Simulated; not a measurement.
# Si on Mo (100), part 3 of 4

Aim: for Mo, prepare the clean (100) slab, then find where and how strongly Si adsorbs.

DFT RPBE, scalar-relativistic, plane waves, PAW. The steps go on from the part before.

### Step 5. Si put at a bridge (Mo-Mo) site

Contents of input.yaml:

```yaml
crystal:
  lattice:
    - [3.1747030192, 0.0, 0.0]
    - [0.0, 3.1747030192, 0.0]
    - [0.0, 0.0, 25.3494060383]
  atoms:
    - { symbol: Mo, position: [0.5, 0.5, 0.3353135765] }
    - { symbol: Mo, position: [0.0, 0.0, 0.3979324602] }
    - { symbol: Mo, position: [0.5, 0.5, 0.4589107963] }
    - { symbol: Mo, position: [0.0, 0.0, 0.5241558338] }
    - { symbol: Mo, position: [0.5, 0.5, 0.5791056643] }
    - { symbol: Si, position: [0.0, 0.5, 0.6635257882] }
basis:
  ecutwfc: 420
kpoints:
  mp_grid: { grid: [9, 9, 1] }
hamiltonian:
  xc: rpbe
scf:
  occupations: { method: gaussian, width: 0.1 }
output:
  forces: true
  eigenvalues: true
  write_density: true
  write_potential: true
  elf: true
  volumetric_format: npy
relax:
  adjacent_minimum: "off"
  f_tol: 0.03
  max_steps: 70
  constraints: [{ sites: [0, 1] }]
efield:
  axis: 3
  dipole_correction: true
```

Command:

```sh
> dft run input.yaml --threads 1 --pin off --max-ram 2560MiB --backend cpu --events-out ev --progress --plain --runs-dir out
```

The log of the run:

```text
Warning: RAYON_NUM_THREADS=1 ignored (pool sized by the plan → 1); use --threads N
[... 9 set-up lines as earlier in the session ...]
Crystal: 6 atoms, lattice volume = 255.490 Å³
Basis set: ecut = 420 eV, 5029 PW (Γ), exchange–correlation on 48×48×360 points (8 copies of the dense FFT grid, shifted against one another)
Bands: 45, of which v1, the nominal top of the filled ones, is band 37 counted from 1 (36 counted from 0)
Symmetry: 4 space group operations
Space group: Pmm2 (ITA 25), of the structure as read, at distance tolerance 6.3e-5 Å
k-points: 25 of 81
[... 10 set-up lines as earlier in the session ...]
SCF iter   1: F=—  HF=-25450.120780 eV  |F-HF|=—  |Δ(HF+E_count)|=         —  Δρ=9.66e-3  dr2=5.34e0  ethr=1.77e-3  p=-0.034 e·Å  D=-2.39e-2 V/Å  ΔV_dip=0.61 eV  dr2_dipole=2.69e0  V_vac-E_F(+/−)=4.63/4.03 eV  ⟨swp⟩=8.7  Hψ=5424  notcnv=0
efield: sawtooth ramp at fractional position 0.9494 (placed from the atoms, in the widest stretch of the axis that holds none; the zero of the levels goes with the place), width 0.1000; the density the first Hamiltonian is built on has a dipole p = -0.034 e·Å; the dipole correction subtracts the counter field D = -2.39e-2 V/Å, which shifts the + side's vacuum level by +0.61 eV against the − side's; the planar-averaged density in the ramp window peaks in size at 1.5e-5 e/Å³
preconditioner: auto → LDOS  [metal: Δε(μ)=0.035 eV  Ē_g=3.888 eV  σ=0.100 eV  W_gap=0.19  n_scr=52 (ndim 8)  ℏωp=13.5 eV  f_vac=0.529  D(μ)=6.41/eV (n_scr^D=44)  β→1.0]
SCF iter   2: F=—  HF=-25450.027030 eV  |F-HF|=—  |Δ(HF+E_count)|=   9.37e-2  Δρ=5.41e-3  dr2=8.07e-1  ethr=1.77e-3  p=-0.082 e·Å  D=-5.79e-2 V/Å  ΔV_dip=1.47 eV  dr2_dipole=3.82e-1  V_vac-E_F(+/−)=5.27/3.81 eV  ⟨swp⟩=2.0  Hψ=1460  notcnv=0  defer=31
SCF iter   3: F=—  HF=-25450.004485 eV  |F-HF|=—  |Δ(HF+E_count)|=   2.25e-2  Δρ=1.35e-3  dr2=6.78e-2  ethr=1.09e-3  p=-0.068 e·Å  D=-4.81e-2 V/Å  ΔV_dip=1.22 eV  dr2_dipole=3.26e-2  V_vac-E_F(+/−)=5.05/3.83 eV  ⟨swp⟩=2.0  Hψ=1186  notcnv=0  defer=36
SCF iter   4: F=—  HF=-25450.004489 eV  |F-HF|=—  |Δ(HF+E_count)|=   4.03e-6  Δρ=5.37e-4  dr2=1.69e-3  ethr=9.16e-5  p=-0.070 e·Å  D=-4.99e-2 V/Å  ΔV_dip=1.26 eV  dr2_dipole=1.70e-5  V_vac-E_F(+/−)=5.07/3.80 eV  ⟨swp⟩=1.4  Hψ=1295  notcnv=0  defer=35
SCF iter   5: F=—  HF=-25450.004284 eV  |F-HF|=—  |Δ(HF+E_count)|=   2.05e-4  Δρ=1.47e-4  dr2=5.84e-4  ethr=2.28e-6  p=-0.071 e·Å  D=-5.05e-2 V/Å  ΔV_dip=1.28 eV  dr2_dipole=2.77e-4  V_vac-E_F(+/−)=5.07/3.79 eV  ⟨swp⟩=2.4  Hψ=1550  notcnv=0  defer=32
SCF iter   6: F=—  HF=-25450.004303 eV  |F-HF|=—  |Δ(HF+E_count)|=   1.85e-5  Δρ=9.30e-5  dr2=5.30e-5  ethr=7.90e-7  p=-0.071 e·Å  D=-5.06e-2 V/Å  ΔV_dip=1.28 eV  dr2_dipole=4.51e-6  V_vac-E_F(+/−)=5.07/3.79 eV  ⟨swp⟩=1.6  Hψ=1152  notcnv=0  defer=32
SCF iter   7: F=-25450.004304 eV  HF=-25450.004304 eV  |F-HF|=1.99e-7  |Δ(HF+E_count)|=   1.03e-6  Δρ=1.92e-5  dr2=2.40e-6  ethr=3.04e-8  p=-0.072 e·Å  D=-5.07e-2 V/Å  ΔV_dip=1.29 eV  dr2_dipole=2.95e-9  V_vac-E_F(+/−)=5.07/3.79 eV  ⟨swp⟩=23.1  Hψ=11548  notcnv=0
SCF 1 converged in 7 iterations: F = -25450.004304 eV  dr2 = 2.40e-6
  Residual-converged pass: ⟨swp⟩=1.0  Hψ=1226  notcnv=0  max |occ|·‖R‖ = 7.1e-9 eV (tolerance 1.0e-8 eV)  dr2=2.40e-6  dr2_onsite=9.86e-9  max |Δocc| = 2.9e-10
relax step   1: F+E_penalty+E_count = -25450.00430377 eV  Δ(F+E_penalty+E_count) = +0.000e0 eV  max|allowed force component| = 1.413e0 eV/Å  Δτ_max = 0.0000 Å  (7 SCF iters, dr2 threshold 2.25e-5 eV, accepted)
Initial density: handed on by an earlier stage of this run
Initial wavefunctions: those handed on with the density
iter 1 solved again at ethr=1.02e-3 eV; its pass at ethr=3.10e-3 eV (dr2=7.52e-1 eV) is discarded
SCF iter   1: F=—  HF=-25450.114363 eV  |F-HF|=—  |Δ(HF+E_count)|=         —  Δρ=9.16e-3  dr2=6.70e-1  ethr=1.02e-3  p=-0.072 e·Å  D=-5.07e-2 V/Å  ΔV_dip=1.29 eV  dr2_dipole=4.43e-3  V_vac-E_F(+/−)=5.07/3.79 eV  ⟨swp⟩=1.5  Hψ=3993  notcnv=0  defer=37
efield: sawtooth ramp at fractional position 0.9494 (handed on by an earlier solve), width 0.1000; the density the first Hamiltonian is built on has a dipole p = -0.072 e·Å; the dipole correction subtracts the counter field D = -5.07e-2 V/Å, which shifts the + side's vacuum level by +1.29 eV against the − side's; the planar-averaged density in the ramp window peaks in size at 2.7e-6 e/Å³
preconditioner: auto → LDOS  [metal: Δε(μ)=0.036 eV  Ē_g=3.812 eV  σ=0.100 eV  W_gap=0.20  n_scr=52 (ndim 8)  ℏωp=13.5 eV  f_vac=0.528  D(μ)=8.22/eV (n_scr^D=62)  β→1.0]
SCF iter   2: F=—  HF=-25450.086727 eV  |F-HF|=—  |Δ(HF+E_count)|=   2.76e-2  Δρ=6.34e-3  dr2=2.28e-1  ethr=9.05e-4  p=-0.066 e·Å  D=-4.68e-2 V/Å  ΔV_dip=1.19 eV  dr2_dipole=2.98e-7  V_vac-E_F(+/−)=4.98/3.80 eV  ⟨swp⟩=2.6  Hψ=1711  notcnv=0  defer=37
SCF iter   3: F=—  HF=-25450.068340 eV  |F-HF|=—  |Δ(HF+E_count)|=   1.84e-2  Δρ=2.17e-3  dr2=4.44e-2  ethr=3.08e-4  p=-0.067 e·Å  D=-4.75e-2 V/Å  ΔV_dip=1.20 eV  dr2_dipole=5.91e-4  V_vac-E_F(+/−)=5.01/3.80 eV  ⟨swp⟩=2.1  Hψ=1696  notcnv=0  defer=38
SCF iter   4: F=—  HF=-25450.065933 eV  |F-HF|=—  |Δ(HF+E_count)|=   2.41e-3  Δρ=5.11e-4  dr2=2.63e-3  ethr=6.01e-5  p=-0.066 e·Å  D=-4.69e-2 V/Å  ΔV_dip=1.19 eV  dr2_dipole=8.65e-5  V_vac-E_F(+/−)=4.99/3.80 eV  ⟨swp⟩=2.0  Hψ=1449  notcnv=0  defer=40
SCF iter   5: F=—  HF=-25450.065629 eV  |F-HF|=—  |Δ(HF+E_count)|=   3.04e-4  Δρ=2.09e-4  dr2=3.91e-4  ethr=3.56e-6  p=-0.065 e·Å  D=-4.63e-2 V/Å  ΔV_dip=1.17 eV  dr2_dipole=1.66e-5  V_vac-E_F(+/−)=4.98/3.81 eV  ⟨swp⟩=2.0  Hψ=1469  notcnv=0  defer=40
SCF iter   6: F=-25450.065603 eV  HF=-25450.065630 eV  |F-HF|=2.70e-5  |Δ(HF+E_count)|=   1.68e-6  Δρ=7.87e-5  dr2=3.83e-5  ethr=1.35e-7  p=-0.065 e·Å  D=-4.60e-2 V/Å  ΔV_dip=1.17 eV  dr2_dipole=7.50e-7  V_vac-E_F(+/−)=4.97/3.81 eV  ⟨swp⟩=22.0  Hψ=12197  notcnv=0
SCF 2 converged in 6 iterations: F = -25450.065603 eV  dr2 = 3.83e-5
relax step   2: F+E_penalty+E_count = -25450.06560331 eV  Δ(F+E_penalty+E_count) = -6.130e-2 eV  max|allowed force component| = 5.665e-1 eV/Å  Δτ_max = 0.1789 Å  (6 SCF iters, dr2 threshold 1.00e-4 eV, accepted)
iter 1 solved again at ethr=3.19e-4 eV; its pass at ethr=3.10e-3 eV (dr2=2.36e-1 eV) is discarded
SCF iter   1: F=—  HF=-25450.112498 eV  |F-HF|=—  |Δ(HF+E_count)|=         —  Δρ=5.96e-3  dr2=2.42e-1  ethr=3.19e-4  p=-0.065 e·Å  D=-4.60e-2 V/Å  ΔV_dip=1.17 eV  dr2_dipole=2.36e-3  V_vac-E_F(+/−)=4.99/3.82 eV  ⟨swp⟩=2.0  Hψ=3837  notcnv=0  defer=37
efield: sawtooth ramp at fractional position 0.9494 (handed on by an earlier solve), width 0.1000; the density the first Hamiltonian is built on has a dipole p = -0.065 e·Å; the dipole correction subtracts the counter field D = -4.60e-2 V/Å, which shifts the + side's vacuum level by +1.17 eV against the − side's; the planar-averaged density in the ramp window peaks in size at 2.5e-6 e/Å³
preconditioner: auto → LDOS  [metal: Δε(μ)=0.014 eV  Ē_g=3.855 eV  σ=0.100 eV  W_gap=0.08  n_scr=52 (ndim 8)  ℏωp=13.5 eV  f_vac=0.534  D(μ)=7.67/eV (n_scr^D=54)  β→1.0]
SCF iter   2: F=—  HF=-25450.098198 eV  |F-HF|=—  |Δ(HF+E_count)|=   1.43e-2  Δρ=2.98e-3  dr2=3.90e-2  ethr=3.19e-4  p=-0.064 e·Å  D=-4.56e-2 V/Å  ΔV_dip=1.16 eV  dr2_dipole=4.04e-3  V_vac-E_F(+/−)=4.97/3.81 eV  ⟨swp⟩=2.1  Hψ=1763  notcnv=0  defer=37
SCF iter   3: F=—  HF=-25450.093378 eV  |F-HF|=—  |Δ(HF+E_count)|=   4.82e-3  Δρ=1.33e-3  dr2=1.33e-2  ethr=5.27e-5  p=-0.064 e·Å  D=-4.55e-2 V/Å  ΔV_dip=1.15 eV  dr2_dipole=1.15e-3  V_vac-E_F(+/−)=4.96/3.81 eV  ⟨swp⟩=2.4  Hψ=1693  notcnv=0  defer=37
SCF iter   4: F=—  HF=-25450.092287 eV  |F-HF|=—  |Δ(HF+E_count)|=   1.09e-3  Δρ=2.94e-4  dr2=1.30e-3  ethr=1.80e-5  p=-0.064 e·Å  D=-4.54e-2 V/Å  ΔV_dip=1.15 eV  dr2_dipole=2.96e-4  V_vac-E_F(+/−)=4.95/3.80 eV  ⟨swp⟩=2.0  Hψ=1475  notcnv=0  defer=37
SCF iter   5: F=—  HF=-25450.092222 eV  |F-HF|=—  |Δ(HF+E_count)|=   6.49e-5  Δρ=1.74e-4  dr2=3.12e-4  ethr=1.75e-6  p=-0.064 e·Å  D=-4.53e-2 V/Å  ΔV_dip=1.15 eV  dr2_dipole=2.09e-5  V_vac-E_F(+/−)=4.95/3.80 eV  ⟨swp⟩=2.0  Hψ=1560  notcnv=0  defer=37
SCF iter   6: F=-25450.092204 eV  HF=-25450.092212 eV  |F-HF|=7.75e-6  |Δ(HF+E_count)|=   9.68e-6  Δρ=3.44e-5  dr2=9.43e-6  ethr=2.71e-8  p=-0.064 e·Å  D=-4.53e-2 V/Å  ΔV_dip=1.15 eV  dr2_dipole=1.44e-6  V_vac-E_F(+/−)=4.95/3.80 eV  ⟨swp⟩=21.0  Hψ=11880  notcnv=0
SCF 3 converged in 6 iterations: F = -25450.092204 eV  dr2 = 9.43e-6
relax step   3: F+E_penalty+E_count = -25450.09220436 eV  Δ(F+E_penalty+E_count) = -2.660e-2 eV  max|allowed force component| = 1.188e-1 eV/Å  Δτ_max = 0.1315 Å  (6 SCF iters, dr2 threshold 2.01e-5 eV, accepted)
SCF iter   1: F=—  HF=-25450.096752 eV  |F-HF|=—  |Δ(HF+E_count)|=         —  Δρ=1.87e-3  dr2=2.61e-2  ethr=3.14e-4  p=-0.064 e·Å  D=-4.53e-2 V/Å  ΔV_dip=1.15 eV  dr2_dipole=3.93e-3  V_vac-E_F(+/−)=4.94/3.79 eV  ⟨swp⟩=2.1  Hψ=2114  notcnv=0  defer=36
efield: sawtooth ramp at fractional position 0.9494 (handed on by an earlier solve), width 0.1000; the density the first Hamiltonian is built on has a dipole p = -0.064 e·Å; the dipole correction subtracts the counter field D = -4.53e-2 V/Å, which shifts the + side's vacuum level by +1.15 eV against the − side's; the planar-averaged density in the ramp window peaks in size at 2.1e-6 e/Å³
preconditioner: auto → LDOS  [metal: Δε(μ)=0.008 eV  Ē_g=3.844 eV  σ=0.100 eV  W_gap=0.05  n_scr=52 (ndim 8)  ℏωp=13.5 eV  f_vac=0.532  D(μ)=7.87/eV (n_scr^D=62)  β→1.0]
SCF iter   2: F=—  HF=-25450.095398 eV  |F-HF|=—  |Δ(HF+E_count)|=   1.35e-3  Δρ=7.16e-4  dr2=4.07e-3  ethr=3.53e-5  p=-0.065 e·Å  D=-4.60e-2 V/Å  ΔV_dip=1.17 eV  dr2_dipole=8.68e-4  V_vac-E_F(+/−)=4.96/3.79 eV  ⟨swp⟩=2.2  Hψ=1737  notcnv=0  defer=36
SCF iter   3: F=—  HF=-25450.095250 eV  |F-HF|=—  |Δ(HF+E_count)|=   1.48e-4  Δρ=5.60e-4  dr2=1.60e-3  ethr=5.50e-6  p=-0.065 e·Å  D=-4.61e-2 V/Å  ΔV_dip=1.17 eV  dr2_dipole=1.70e-4  V_vac-E_F(+/−)=4.96/3.79 eV  ⟨swp⟩=2.2  Hψ=1834  notcnv=0  defer=36
SCF iter   4: F=—  HF=-25450.094871 eV  |F-HF|=—  |Δ(HF+E_count)|=   3.79e-4  Δρ=6.08e-5  dr2=4.82e-5  ethr=2.16e-6  p=-0.065 e·Å  D=-4.61e-2 V/Å  ΔV_dip=1.17 eV  dr2_dipole=1.05e-7  V_vac-E_F(+/−)=4.96/3.79 eV  ⟨swp⟩=2.8  Hψ=1877  notcnv=0  defer=36
SCF iter   5: F=—  HF=-25450.094972 eV  |F-HF|=—  |Δ(HF+E_count)|=   1.01e-4  Δρ=2.41e-5  dr2=3.91e-6  ethr=6.51e-8  p=-0.065 e·Å  D=-4.61e-2 V/Å  ΔV_dip=1.17 eV  dr2_dipole=4.41e-7  V_vac-E_F(+/−)=4.96/3.80 eV  ⟨swp⟩=2.8  Hψ=1713  notcnv=0  defer=36
SCF iter   6: F=—  HF=-25450.094974 eV  |F-HF|=—  |Δ(HF+E_count)|=   1.46e-6  Δρ=7.94e-6  dr2=1.06e-6  ethr=5.28e-9  p=-0.065 e·Å  D=-4.61e-2 V/Å  ΔV_dip=1.17 eV  dr2_dipole=2.40e-7  V_vac-E_F(+/−)=4.96/3.80 eV  ⟨swp⟩=2.2  Hψ=1574  notcnv=0  defer=36
SCF iter   7: F=—  HF=-25450.094974 eV  |F-HF|=—  |Δ(HF+E_count)|=   8.81e-8  Δρ=2.91e-6  dr2=1.08e-7  ethr=1.43e-9  p=-0.065 e·Å  D=-4.61e-2 V/Å  ΔV_dip=1.17 eV  dr2_dipole=2.12e-8  V_vac-E_F(+/−)=4.97/3.80 eV  ⟨swp⟩=1.8  Hψ=1250  notcnv=0  defer=36
SCF iter   8: F=-25450.094974 eV  HF=-25450.094974 eV  |F-HF|=3.76e-9  |Δ(HF+E_count)|=   1.80e-8  Δρ=1.10e-6  dr2=6.67e-9  ethr=1.35e-10  p=-0.065 e·Å  D=-4.61e-2 V/Å  ΔV_dip=1.17 eV  dr2_dipole=8.97e-12  V_vac-E_F(+/−)=4.97/3.80 eV  ⟨swp⟩=17.9  Hψ=9223  notcnv=0
SCF 4 converged in 8 iterations: F = -25450.094974 eV  dr2 = 6.67e-9
relax step   4: F+E_penalty+E_count = -25450.09497361 eV  Δ(F+E_penalty+E_count) = -2.769e-3 eV  max|allowed force component| = 2.188e-2 eV/Å  Δτ_max = 0.0418 Å  (8 SCF iters, accepted)
SCF converged after 8 iterations
Free energy (F): -25450.094974 eV
Harris-Foulkes:  -25450.094974 eV  (|F-HF|=3.76e-9)
Internal energy: -25450.055834 eV  (E = F + TS)
E sigma→0 (E₀):  -25450.075404 eV
Entropy (-TS):   -0.039140 eV (-6.523 meV/atom)
Fermi energy:    4.292479 eV
Dipole field:    D = -0.046093 V/Å  (p = -0.065080 e·Å, saw-weighted, corrected)
Work function:   Φ+ = 4.9653 eV   Φ− = 3.7969 eV
Levels:          The Fermi level and band energies are counted from a zero that moves with the ramp; work functions are not
--- Per-component energies (eV) ---
  E_band       = -1428.298676
  E_kinetic    = 2231.251662
  E_local      = -95292.957334  (includes V_loc(G=0)·N_el)
  E_nonlocal   = 736.756594
  E_hartree    = 46399.011611
  E_xc         = -966.572958
  E_vxc        = -1181.517755  (∫ρ·V_xc dr)
  E_paw        = -16555.290632  (= ΣΔE_a)
  E_vpaw       = -717.396748  (= ΣTr[D̂ρ^β])
  E_aug_tail   = 0.000234  (compensation charges beyond the density's cutoff)
  E_efield     = 0.001500  (sawtooth field / dipole correction)
  E_vefield    = -2.479664  (∫n·V_field dr)
  E_ewald      = 37998.222886
  E_core_change = -0.479396  (= ΣΔE_core)
  E_smearing   = -0.039140  (= −TS)
  E_closure    = -0.000000  (closes the sum)
  Σ components = -25450.094974   (vs F -25450.094974, Δ=0.00e0)
--- Forces (eV/Å), atoms counted from 1 ---
  atom   1  Mo     0.00000000     0.00000000     1.19329900
  atom   2  Mo     0.00000000     0.00000000    -1.15458236
  atom   3  Mo     0.00000000     0.00000000    -0.02068750
  atom   4  Mo     0.00000000     0.00000000    -0.02187647
  atom   5  Mo     0.00000000     0.00000000     0.00073515
  atom   6  Si     0.00000000     0.00000000     0.00312154
  max |Σ_I F_I| component: 9.36e-6 eV/Å
--- Band table (eV; the first three rows and the last of 25) ---
  k-point 0: bands = ["-56.9087", "-56.6888", "-56.5763", "-56.4807", "-56.2073", "-31.1278", "-31.0653", "-31.0645", "-30.9396", "-30.7501", "-30.7491", "-30.7362", "-30.5421", "-30.5389", "-30.4267", "-30.2798", "-30.2741", "-30.1763", "-30.0671", "-30.0666", "-4.3392", "-2.0215", "-0.5364", "-0.4318", "-0.3091", "0.4590", "0.8073", "0.8671", "2.0637", "3.0958", "3.1141", "3.3464", "3.3547", "3.5079", "3.6120", "3.9865", "4.2113", "4.2235", "4.2321", "4.2750", "5.3055", "5.4441", "5.4997", "5.5410", "6.3292"]
  k-point 1: bands = ["-56.8983", "-56.6840", "-56.5739", "-56.4853", "-56.2101", "-31.1571", "-31.1360", "-31.0420", "-30.9015", "-30.8346", "-30.7352", "-30.6647", "-30.6090", "-30.5373", "-30.3752", "-30.3121", "-30.2887", "-30.1576", "-30.0821", "-30.0820", "-4.1862", "-1.7902", "-0.3782", "-0.2889", "-0.1343", "0.4921", "0.8533", "1.0332", "2.1406", "2.8156", "2.8645", "2.9853", "3.5175", "3.5711", "3.6798", "3.7188", "3.8411", "4.3409", "4.6813", "4.8348", "4.8989", "5.1714", "5.6603", "6.1291", "6.1882"]
  k-point 2: bands = ["-56.8701", "-56.6725", "-56.5678", "-56.4978", "-56.2175", "-31.2635", "-31.2264", "-30.9761", "-30.9141", "-30.8929", "-30.6950", "-30.6765", "-30.6302", "-30.5348", "-30.3777", "-30.3303", "-30.3107", "-30.1357", "-30.1242", "-30.1060", "-3.7503", "-1.1773", "-0.1586", "-0.0255", "0.4291", "0.5578", "0.7249", "1.6878", "2.2633", "2.2865", "2.7282", "2.9887", "3.2602", "3.3545", "3.4249", "3.5264", "4.0521", "4.5728", "4.7407", "5.0066", "5.1302", "5.2742", "5.3688", "5.6802", "6.2064"]
  k-point 24: bands = ["-56.7827", "-56.6419", "-56.5346", "-56.5102", "-56.2162", "-31.4236", "-31.4100", "-31.0950", "-31.0487", "-30.8709", "-30.8534", "-30.7404", "-30.6606", "-30.6285", "-30.6029", "-30.3615", "-30.3523", "-30.3207", "-30.1397", "-30.1369", "-0.9729", "-0.1665", "-0.0959", "0.8932", "1.1019", "1.2003", "1.3289", "1.5526", "1.6373", "2.1213", "2.2767", "2.3369", "2.8879", "3.4383", "3.7429", "4.3806", "5.0940", "5.5276", "5.6837", "5.8187", "6.1506", "6.1851", "6.5634", "6.5945", "6.6411"]
--- Relaxed structure (4 steps of the walk, 4 accepted, 0 SCFs on fresh bases) ---
  F+E_penalty+E_count = -25450.09497361 eV   max|allowed force component| = 2.188e-2 eV/Å
  atoms:
    - { symbol: Mo, position: [0.5, 0.5, 0.33531357650000004] }
    - { symbol: Mo, position: [0.0, 0.0, 0.39793246020000006] }
    - { symbol: Mo, position: [0.5, 0.5, 0.45932954426238115] }
    - { symbol: Mo, position: [0.0, 0.0, 0.523636980643847] }
    - { symbol: Mo, position: [0.5, 0.5, 0.5828954516668434] }
    - { symbol: Si, position: [0.0, 0.5, 0.6611891460662165] }
```

It took 3.9 min on 1 thread of Arm Neoverse N1, shared host; peak memory 0.54 GiB.

Relaxation path:

```csv
step,energy from step 1 (eV/cell),largest force component (eV/Å)
1,0.0000,1.4129
2,-0.0613,0.5665
3,-0.0879,0.1188
4,-0.0907,0.0219
```

Step 1 is the start.

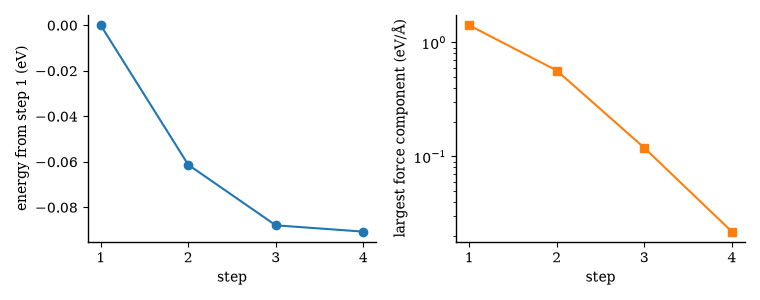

Energy and largest force along the relaxation.

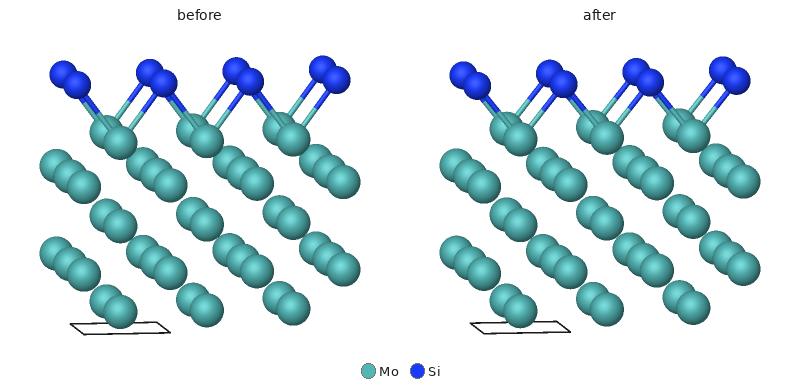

The structure before (left) and after (right) the relaxation, drawn at the same scale.

This gives work function 4.97 eV (top face), 3.80 eV (bottom face); dipole along +c -0.065 e·Å per cell.

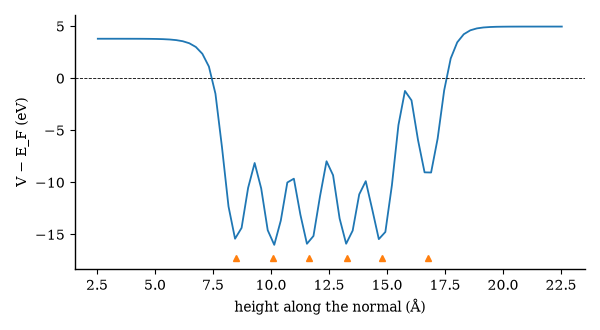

Plane-averaged electrostatic potential energy of an electron across the slab, counted from the Fermi level; triangles mark the atomic planes. The flat parts are the vacuum levels.

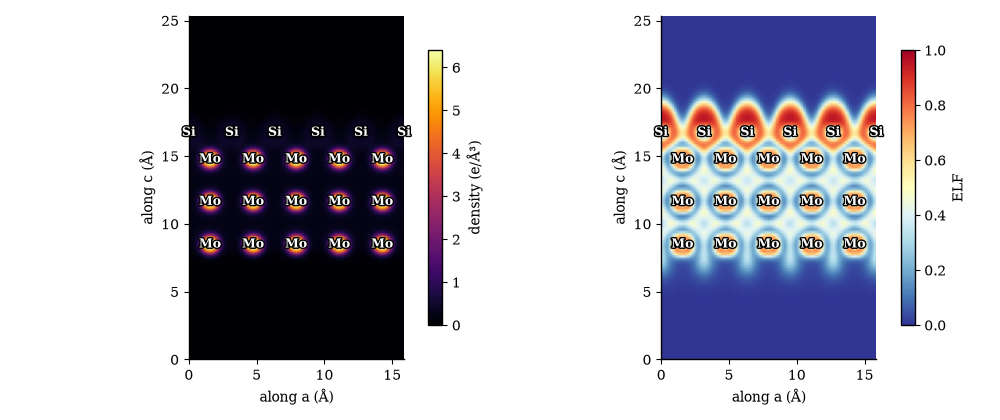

Density (left) and ELF (right) in a lattice plane of the grid's cell (edges 3.17 and 25.35 Å, at 0.500 of the third edge), which holds Mo and Si. Only atoms in the plane are labelled. Both are smooth fields of the valence electrons: close to the nuclei they are not physical.

The highest ELF values outside the cores: 0.95 beside Si, off the lines to its neighbours, 1.0 Å from Si; 0.49 between the atoms, 1.7 Å from Mo.

[end of part 3 of 4]
